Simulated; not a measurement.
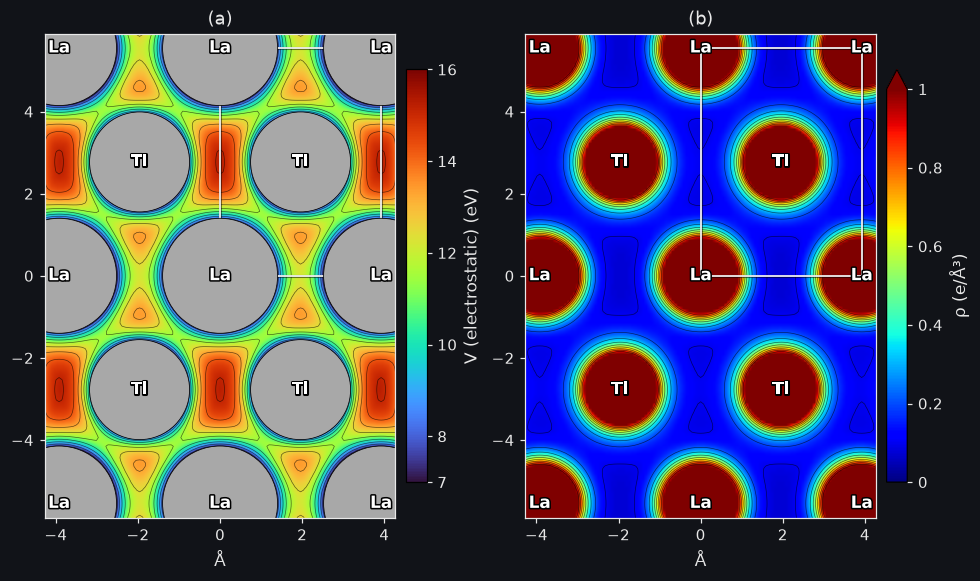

*LaTl. (a) electrostatic potential (local pseudopotential plus Hartree) felt by an electron; (b) valence charge density (pseudo) on the (011) plane of the conventional cell. Grey discs cover the atomic cores in the potential map.*

Space group Pm-3m.

All numbers below come from DFT PBEsol, scalar-relativistic, plane waves, PAW.

**Read the bonding off the picture.**

- The section cuts through La and Tl sites.
- La–Tl (3.40 Å): ρ is about 0.14 e/Å³ halfway.
- Between the atoms the lowest density in this plane is 0.07 e/Å³.
- Outside the cores the potential energy rises away from the atoms and is highest about 2.0 Å from the nearest atoms; its zero is arbitrary.

Timing: the PBEsol cell relaxation behind this (2 atoms in its input) took 6.3 s of wall time on 2 threads (processor not recorded). The program was a development build.
